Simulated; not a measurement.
**GeNH (triplet): the correlation ladder at distance Ge1–N2 = 1.890 Å, cc-pVDZ**

Aim: climb from Hartree-Fock through coupled cluster and multireference methods for GeNH (triplet) at one geometry and basis, and see what each rung misses.

Method: cc-pVDZ, core rule «outside noble gas», up to 15 orbitals frozen; program: unnamed code, Gaussian basis.

To be run: UHF; CCSD(T) on ROHF; CCSD(T) on UHF; BCCD(T) on ROHF; CISD as a restricted active space (open shells left free, so some higher excitations enter); CCSDT(Q) on ROHF; CCSDT(Q) on UHF; CCSDTQ on ROHF; CASSCF and MRCISD+Q, 4 electrons in 4 orbitals; CASSCF and NEVPT2, 4 electrons in 4 orbitals; CASSCF and MRCISD+Q, 10 electrons in 9 orbitals; CASSCF and MRCISD+Q(relaxed), 10 electrons in 9 orbitals; CASSCF and NEVPT2, 10 electrons in 9 orbitals.

7 further runs of the same task are left out: 4 for a known fault of the program, 3 set aside as unsound or not needed. Runs told in other sessions of the task aren't counted.

## (1) What is computed

The geometry derives from a PBE0/def2-TZVP stationary point (not a proven minimum). One bond is set to the value named and the two fragments are kept rigid. No spin-orbit coupling is included. The filled d shell of Ge may be among the frozen orbitals whatever the setting's name suggests.

3 atoms, charge 0, spin multiplicity 3.

Atoms are counted from 1 here; the program's logs count them from 0.

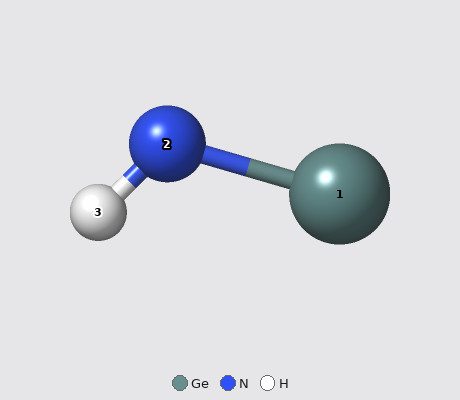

The geometry (germanium teal, nitrogen blue, hydrogen white); atoms are numbered from 1 in the order of the file.

In the tables R marks a restricted open-shell determinant and U an unrestricted one; 'pair' is the active space of 4 electrons in 4 orbitals; 'valence' is the active space of 10 electrons in 9 orbitals; energies count from the table's Hartree-Fock row.

## (2) UHF

Input file in.yaml:

```yaml
crystal:
  periodic: [false, false, false]
  atoms:
    - {symbol: Ge, position_ang: [0.000000, 0.014250, 0.329308]}
    - {symbol: N, position_ang: [0.000000, -0.126443, -1.555498]}
    - {symbol: H, position_ang: [0.000000, 0.730143, -2.116709]}
basis:
  gaussian: {orbitals: cc-pVDZ}
magnetization: {spin_polarized: true, initial_magnetization: 2}
hamiltonian: {xc: hf}
output: {orbitals: {seedname: orbitals}}
```

The run is started by

```console
$ dft run in.yaml --threads 1 --pin off --events-out ev --progress --plain --max-ram 4096MiB --backend cpu
```

Output:

```text
Functional definition: HF
  name "HF"
  cite "Fock, Z. Phys. 61, 126 (1930) doi:10.1007/BF01340294"
  parent pbe
  exchange = exact_x
  correlation = 0
509 factors; integrals over basis functions are off by at most 1.1e-3 eV
mean field evaluation 1: about -57964.8325 eV, gradient 1.9e1 eV
mean field evaluation 2: about -57964.8347 eV, gradient 1.9e1 eV
mean field evaluation 4: about -57967.3564 eV, gradient 2.7e0 eV
mean field evaluation 8: about -57967.6565 eV, gradient 2.0e-1 eV
mean field evaluation 16: about -57967.6587 eV, gradient 9.5e-3 eV
mean field evaluation 32: about -57967.9948 eV, gradient 1.4e-2 eV
mean field evaluation 64: about -57967.9334 eV, gradient 3.6e-1 eV
mean field evaluation 96: about -57967.7932 eV, gradient 6.8e-1 eV
mean field evaluation 128: about -57967.9902 eV, gradient 1.0e-1 eV
mean field evaluation 160: about -57967.9692 eV, gradient 2.8e-2 eV
mean field evaluation 192: about -57956.6866 eV, gradient 2.1e1 eV
mean field evaluation 224: about -57967.9702 eV, gradient 1.0e-1 eV
mean field evaluation 256: about -57967.9693 eV, gradient 7.3e-6 eV
mean field -57967.99478717 eV, -2130.2845163105 hartree, gradient 6.3e-6 eV, S^2 2.033867; 5 other end points of the search recorded, 0 dependent functions left out
reference -57967.99478717 eV, -2130.2845163105 hartree; 21, 19 occupied and 25, 27 virtual orbitals, 509 factors
Total energy: -57967.99478717 eV, -2130.2845163105 hartree
```

Run time: 3 s. Hardware: 1 thread of AMD EPYC 7R13, shared host.

From the report: ⟨S²⟩ of the determinant 2.034 (pure triplet: 2.00).

## (3) CCSD(T) on ROHF

in.yaml, as its differences from that of step 2:

```diff
@@ -8,4 +8,3 @@
   gaussian: {orbitals: cc-pVDZ}
-magnetization: {spin_polarized: true, initial_magnetization: 2}
-hamiltonian: {xc: hf}
-output: {orbitals: {seedname: orbitals}}
+magnetization: {spin_polarized: false, initial_magnetization: 2}
+correlation: {method: ccsd_t, electrons: outside_noble_gas}
```

The command is unchanged.

Output, shortened:

```text
Functional definition: HF
  name "HF"
  cite "Fock, Z. Phys. 61, 126 (1930) doi:10.1007/BF01340294"
  parent pbe
[...]
509 factors; integrals over basis functions are off by at most 1.1e-3 eV
[...]
mean field -57967.78834683 eV, -2130.2769297677 hartree, gradient 2.0e-6 eV, S^2 2.000000; 19 other end points of the search recorded, 0 dependent functions left out
[...]
determinant -57967.78834683 eV, -2130.2769297677 hartree, with singles and doubles -57973.92126893 eV, -2130.5023104979 hartree
determinant -57967.77371671 eV, -2130.2763921207 hartree, with singles and doubles -57973.89671094 eV, -2130.5014080084 hartree
determinant -57967.71679975 eV, -2130.2743004613 hartree, with singles and doubles -57973.83646170 eV, -2130.4991938897 hartree
determinant -57967.47998270 eV, -2130.2655975951 hartree, with singles and doubles -57973.83241107 eV, -2130.4990450319 hartree
[...]
determinant -57967.78834683 eV, -2130.2769297677 hartree, with singles and doubles -57973.93498613 eV, -2130.5028145959 hartree
determinant -57967.77371671 eV, -2130.2763921207 hartree, with singles and doubles -57973.89717861 eV, -2130.5014251949 hartree
determinant -57967.71679975 eV, -2130.2743004613 hartree, with singles and doubles -57973.84067363 eV, -2130.4993486754 hartree
determinant -57967.47998270 eV, -2130.2655975951 hartree, with singles and doubles -57973.84445872 eV, -2130.4994877747 hartree
[...]
15 core orbitals not correlated: weight in the atoms' cores, before any rotation towards them, 0.999 or more for the frozen orbitals, at most 0.002 for the correlated occupied ones
reference -57967.78834683 eV, -2130.2769297677 hartree; 6, 4 occupied and 25, 27 virtual orbitals, 509 factors
second order -5.23708622 eV of doubles, -0.11873282 eV of singles
cycle   1  -6.14663944 eV  change   -1.3e-7 eV  update   2.9e-6
perturbative correction -0.17640505 eV, -0.0064827660 hartree
Total energy: -57974.11139131 eV, -2130.5092973667 hartree
```

Wall time 14 s (1 thread of AMD EPYC 7R13, shared host).

From the report: correlation -6.3230 eV; T1 0.059; largest double amplitude 0.04.

## (4) CCSD(T) on UHF

in.yaml, as its differences from that of step 3:

```diff
@@ -8,3 +8,3 @@
   gaussian: {orbitals: cc-pVDZ}
-magnetization: {spin_polarized: false, initial_magnetization: 2}
+magnetization: {spin_polarized: true, initial_magnetization: 2}
 correlation: {method: ccsd_t, electrons: outside_noble_gas}
```

Launched as before.

Output, shortened:

```text
Functional definition: HF
  name "HF"
  cite "Fock, Z. Phys. 61, 126 (1930) doi:10.1007/BF01340294"
  parent pbe
[...]
509 factors; integrals over basis functions are off by at most 1.1e-3 eV
[...]
mean field -57967.99478717 eV, -2130.2845163105 hartree, gradient 3.3e-6 eV, S^2 2.033867; 21 other end points of the search recorded, 0 dependent functions left out
determinant -57967.99478717 eV, -2130.2845163105 hartree, with singles and doubles -57973.92806236 eV, -2130.5025601520 hartree
determinant -57967.96931982 eV, -2130.2835804026 hartree, with singles and doubles -57973.90311871 eV, -2130.5016434896 hartree
determinant -57967.94175426 eV, -2130.2825673871 hartree, with singles and doubles -57973.84118435 eV, -2130.4993674439 hartree
determinant -57967.65874884 eV, -2130.2721671295 hartree, with singles and doubles -57973.83689100 eV, -2130.4992096662 hartree
[...]
determinant -57967.99478717 eV, -2130.2845163105 hartree, with singles and doubles -57973.93927074 eV, -2130.5029720521 hartree
determinant -57967.96931982 eV, -2130.2835804026 hartree, with singles and doubles -57973.90382423 eV, -2130.5016694172 hartree
determinant -57967.94175426 eV, -2130.2825673871 hartree, with singles and doubles -57973.84564762 eV, -2130.4995314661 hartree
determinant -57967.65874884 eV, -2130.2721671295 hartree, with singles and doubles -57973.85022218 eV, -2130.4996995780 hartree
15 core orbitals not correlated: weight in the atoms' cores, before any rotation towards them, 0.999 or more for the frozen orbitals, at most 0.002 for the correlated occupied ones
reference -57967.99478717 eV, -2130.2845163105 hartree; 6, 4 occupied and 25, 27 virtual orbitals, 509 factors
second order -5.12948106 eV of doubles, -0.00000000 eV of singles
cycle   1  -5.94448412 eV  change   -5.5e-7 eV  update   5.5e-6
perturbative correction -0.17157346 eV, -0.0063052084 hartree
Total energy: -57974.11084475 eV, -2130.5092772808 hartree
```

Wall time 19 s (1 thread of AMD EPYC 7R13, shared host).

From the report: ⟨S²⟩ of the determinant 2.034 (pure triplet: 2.00); correlation -6.1161 eV; T1 0.047; largest double amplitude 0.04.

## (5) BCCD(T) on ROHF

in.yaml, as its differences from that of step 4:

```diff
@@ -8,3 +8,3 @@
   gaussian: {orbitals: cc-pVDZ}
-magnetization: {spin_polarized: true, initial_magnetization: 2}
-correlation: {method: ccsd_t, electrons: outside_noble_gas}
+magnetization: {spin_polarized: false, initial_magnetization: 2}
+correlation: {method: bccd_t, electrons: outside_noble_gas}
```

Launched as before.

Output, shortened:

```text
Functional definition: HF
  name "HF"
  cite "Fock, Z. Phys. 61, 126 (1930) doi:10.1007/BF01340294"
  parent pbe
[...]
509 factors; integrals over basis functions are off by at most 1.1e-3 eV
[...]
mean field -57967.78834683 eV, -2130.2769297677 hartree, gradient 2.0e-6 eV, S^2 2.000000; 19 other end points of the search recorded, 0 dependent functions left out
[...]
determinant -57967.78834683 eV, -2130.2769297677 hartree, with singles and doubles -57973.92126893 eV, -2130.5023104979 hartree
determinant -57967.77371671 eV, -2130.2763921207 hartree, with singles and doubles -57973.89671094 eV, -2130.5014080084 hartree
determinant -57967.71679975 eV, -2130.2743004613 hartree, with singles and doubles -57973.83646170 eV, -2130.4991938897 hartree
determinant -57967.47998270 eV, -2130.2655975951 hartree, with singles and doubles -57973.83241107 eV, -2130.4990450319 hartree
[...]
determinant -57967.77371671 eV, -2130.2763921207 hartree, with singles and doubles -57973.89717861 eV, -2130.5014251949 hartree
determinant -57967.71679975 eV, -2130.2743004613 hartree, with singles and doubles -57973.84067363 eV, -2130.4993486754 hartree
determinant -57967.47998270 eV, -2130.2655975951 hartree, with singles and doubles -57973.84445872 eV, -2130.4994877747 hartree
[...]
15 core orbitals not correlated: weight in the atoms' cores, before any rotation towards them, 0.999 or more for the frozen orbitals, at most 0.002 for the correlated occupied ones
reference -57967.78834683 eV, -2130.2769297677 hartree; 6, 4 occupied and 25, 27 virtual orbitals, 509 factors
second order -5.23708622 eV of doubles, -0.11873282 eV of singles
cycle   1  -6.13393899 eV  change    1.3e-2 eV  update   1.8e-2
[...]
cycle  25  -6.12723973 eV  change    1.1e-5 eV  update   6.3e-6
perturbative correction -0.19955066 eV, -0.0073333515 hartree
Total energy: -57974.11513722 eV, -2130.5094350260 hartree
```

Run time: 15 s. Hardware: 1 thread of AMD EPYC 7R13, shared host.

From the report: correlation -6.3268 eV; largest double amplitude 0.05.

## (6) CISD as a restricted active space (open shells left free, so some higher excitations enter)

in.yaml, as its differences from that of step 5:

```diff
@@ -9,2 +9,2 @@
 magnetization: {spin_polarized: false, initial_magnetization: 2}
-correlation: {method: bccd_t, electrons: outside_noble_gas}
+correlation: {active_space: {ras: {orbitals: [4, 2, 25], electrons: 10, max_holes: 2, max_particles: 2}, fixed_orbitals: true}}
```

Launched as before.

Output, shortened:

```text
Functional definition: HF
  name "HF"
  cite "Fock, Z. Phys. 61, 126 (1930) doi:10.1007/BF01340294"
  parent pbe
[...]
509 factors; integrals over basis functions are off by at most 1.1e-3 eV
[...]
mean field -57967.78834683 eV, -2130.2769297677 hartree, gradient 2.0e-6 eV, S^2 2.000000; 19 other end points of the search recorded, 0 dependent functions left out
reference -57967.78834683 eV, -2130.2769297677 hartree; 21, 19 occupied and 25, 27 virtual orbitals, 509 factors
state -57973.50531261 eV, -2130.4870243851 hartree
Total energy: -57973.50531261 eV, -2130.4870243851 hartree
```

It took 6.5 s on 1 thread of AMD EPYC 7R13, shared host.

From the report: 90,261 determinants.

## (7) CCSDT(Q) on ROHF

in.yaml, as its differences from that of step 6:

```diff
@@ -9,2 +9,2 @@
 magnetization: {spin_polarized: false, initial_magnetization: 2}
-correlation: {active_space: {ras: {orbitals: [4, 2, 25], electrons: 10, max_holes: 2, max_particles: 2}, fixed_orbitals: true}}
+correlation: {method: ccsdt_q, electrons: outside_noble_gas}
```

Same command.

Output, shortened:

```text
Functional definition: HF
  name "HF"
  cite "Fock, Z. Phys. 61, 126 (1930) doi:10.1007/BF01340294"
  parent pbe
[...]
884 factors; integrals over basis functions are off by at most 2.2e-7 eV
[...]
mean field -57967.78847272 eV, -2130.2769343942 hartree, gradient 1.1e-6 eV, S^2 2.000000; 19 other end points of the search recorded, 0 dependent functions left out
[...]
determinant -57967.78847272 eV, -2130.2769343942 hartree, with singles and doubles -57973.92138882 eV, -2130.5023149037 hartree
determinant -57967.77384406 eV, -2130.2763968007 hartree, with singles and doubles -57973.89683149 eV, -2130.5014124387 hartree
determinant -57967.71692836 eV, -2130.2743051874 hartree, with singles and doubles -57973.83658663 eV, -2130.4991984809 hartree
determinant -57967.48010404 eV, -2130.2656020541 hartree, with singles and doubles -57973.83252675 eV, -2130.4990492831 hartree
[...]
determinant -57967.71692836 eV, -2130.2743051874 hartree, with singles and doubles -57973.84079877 eV, -2130.4993532743 hartree
determinant -57967.48010404 eV, -2130.2656020541 hartree, with singles and doubles -57973.84457313 eV, -2130.4994919792 hartree
[...]
15 core orbitals not correlated: weight in the atoms' cores, before any rotation towards them, 0.999 or more for the frozen orbitals, at most 0.002 for the correlated occupied ones
reference -57967.78847272 eV, -2130.2769343942 hartree; 6, 4 occupied and 25, 27 virtual orbitals, 884 factors
second order -5.23709125 eV of doubles, -0.11873264 eV of singles
cycle   1  -5.85008255 eV  change   -4.9e-1 eV  update   8.3e-2
[...]
cycle  93  -6.29939758 eV  change   -5.8e-7 eV  update   4.9e-7
perturbative correction -0.01785009 eV, -0.0006559787 hartree
WARN: the results are in doubt because among natural orbitals the method converges to other amplitudes
Total energy: -57974.10572039 eV, -2130.5090889641 hartree
In doubt: among natural orbitals the method converges to other amplitudes
```

Wall time 58 s (1 thread of AMD EPYC 7R13, shared host); peak memory 0.26 GiB.

From the report: correlation -6.3172 eV; T1 0.137; largest double amplitude 0.10. Mind the lines of doubt at the end of the log.

## (8) CCSDT(Q) on UHF

in.yaml, as its differences from that of step 7:

```diff
@@ -8,3 +8,3 @@
   gaussian: {orbitals: cc-pVDZ}
-magnetization: {spin_polarized: false, initial_magnetization: 2}
+magnetization: {spin_polarized: true, initial_magnetization: 2}
 correlation: {method: ccsdt_q, electrons: outside_noble_gas}
```

Same command.

Output, shortened:

```text
Functional definition: HF
  name "HF"
  cite "Fock, Z. Phys. 61, 126 (1930) doi:10.1007/BF01340294"
  parent pbe
[...]
884 factors; integrals over basis functions are off by at most 2.2e-7 eV
[...]
mean field -57967.99491312 eV, -2130.2845209390 hartree, gradient 6.2e-6 eV, S^2 2.033867; 21 other end points of the search recorded, 0 dependent functions left out
determinant -57967.99491312 eV, -2130.2845209390 hartree, with singles and doubles -57973.92818260 eV, -2130.5025645707 hartree
determinant -57967.96944733 eV, -2130.2835850885 hartree, with singles and doubles -57973.90323952 eV, -2130.5016479294 hartree
determinant -57967.94188270 eV, -2130.2825721070 hartree, with singles and doubles -57973.84130891 eV, -2130.4993720214 hartree
determinant -57967.65887093 eV, -2130.2721716162 hartree, with singles and doubles -57973.83700642 eV, -2130.4992139079 hartree
[...]
determinant -57967.96944733 eV, -2130.2835850885 hartree, with singles and doubles -57973.90394500 eV, -2130.5016738552 hartree
determinant -57967.94188270 eV, -2130.2825721070 hartree, with singles and doubles -57973.84577285 eV, -2130.4995360681 hartree
determinant -57967.65887093 eV, -2130.2721716162 hartree, with singles and doubles -57973.85033627 eV, -2130.4997037706 hartree
15 core orbitals not correlated: weight in the atoms' cores, before any rotation towards them, 0.999 or more for the frozen orbitals, at most 0.002 for the correlated occupied ones
reference -57967.99491312 eV, -2130.2845209390 hartree; 6, 4 occupied and 25, 27 virtual orbitals, 884 factors
second order -5.12948608 eV of doubles, -0.00000000 eV of singles
cycle   1  -5.62193995 eV  change   -4.9e-1 eV  update   8.5e-2
[...]
cycle  63  -6.20154982 eV  change   -2.5e-7 eV  update   4.9e-7
perturbative correction -0.12147085 eV, -0.0044639716 hartree
Total energy: -57974.31793380 eV, -2130.5168876631 hartree
```

Wall time 52 s (1 thread of AMD EPYC 7R13, shared host).

From the report: ⟨S²⟩ of the determinant 2.034 (pure triplet: 2.00); correlation -6.3230 eV; T1 0.179; largest double amplitude 0.50.

## (9) CCSDTQ on ROHF

in.yaml, as its differences from that of step 8:

```diff
@@ -8,3 +8,3 @@
   gaussian: {orbitals: cc-pVDZ}
-magnetization: {spin_polarized: true, initial_magnetization: 2}
-correlation: {method: ccsdt_q, electrons: outside_noble_gas}
+magnetization: {spin_polarized: false, initial_magnetization: 2}
+correlation: {method: ccsdtq, electrons: outside_noble_gas}
```

The run is started by

```console
$ dft run in.yaml --threads 2 --pin off --events-out ev --progress --plain --max-ram 24576MiB --backend cuda --devices 0, --max-vram 18GiB
```

Output, shortened:

```text
Functional definition: HF
  name "HF"
  cite "Fock, Z. Phys. 61, 126 (1930) doi:10.1007/BF01340294"
  parent pbe
[...]
884 factors; integrals over basis functions are off by at most 2.2e-7 eV
[...]
mean field -57967.78847272 eV, -2130.2769343942 hartree, gradient 1.1e-6 eV, S^2 2.000000; 19 other end points of the search recorded, 0 dependent functions left out
[...]
determinant -57967.78847272 eV, -2130.2769343942 hartree, with singles and doubles -57973.92138716 eV, -2130.5023148427 hartree
determinant -57967.77384406 eV, -2130.2763968007 hartree, with singles and doubles -57973.89682994 eV, -2130.5014123816 hartree
determinant -57967.71692836 eV, -2130.2743051874 hartree, with singles and doubles -57973.83658540 eV, -2130.4991984358 hartree
determinant -57967.48010404 eV, -2130.2656020541 hartree, with singles and doubles -57973.83252493 eV, -2130.4990492161 hartree
[...]
determinant -57967.77384406 eV, -2130.2763968007 hartree, with singles and doubles -57973.89729759 eV, -2130.5014295676 hartree
determinant -57967.71692836 eV, -2130.2743051874 hartree, with singles and doubles -57973.84079728 eV, -2130.4993532193 hartree
determinant -57967.48010404 eV, -2130.2656020541 hartree, with singles and doubles -57973.84457165 eV, -2130.4994919248 hartree
[...]
15 core orbitals not correlated: weight in the atoms' cores, before any rotation towards them, 0.999 or more for the frozen orbitals, at most 0.002 for the correlated occupied ones
reference -57967.78847272 eV, -2130.2769343942 hartree; 6, 4 occupied and 25, 27 virtual orbitals, 884 factors
second order -5.23709125 eV of doubles, -0.11873264 eV of singles
cycle   1  -5.85008477 eV  change   -4.9e-1 eV  update   8.4e-2
[...]
cycle  19  -6.31788721 eV  change   -9.0e-8 eV  update   5.8e-7
WARN: the results are in doubt because among natural orbitals the method converges to other amplitudes
Total energy: -57974.10635993 eV, -2130.5091124669 hartree
In doubt: among natural orbitals the method converges to other amplitudes
```

Wall time 2.7 min (1 × H100 (card shared with other runs) with 2 threads of AMD EPYC 7R13, shared host); peak host memory 1.2 GiB.

From the report: correlation -6.3179 eV; T1 0.119; largest double amplitude 0.12. The program marks this result as in doubt; its last lines say why.

(Part 1 of 2 ends here.)
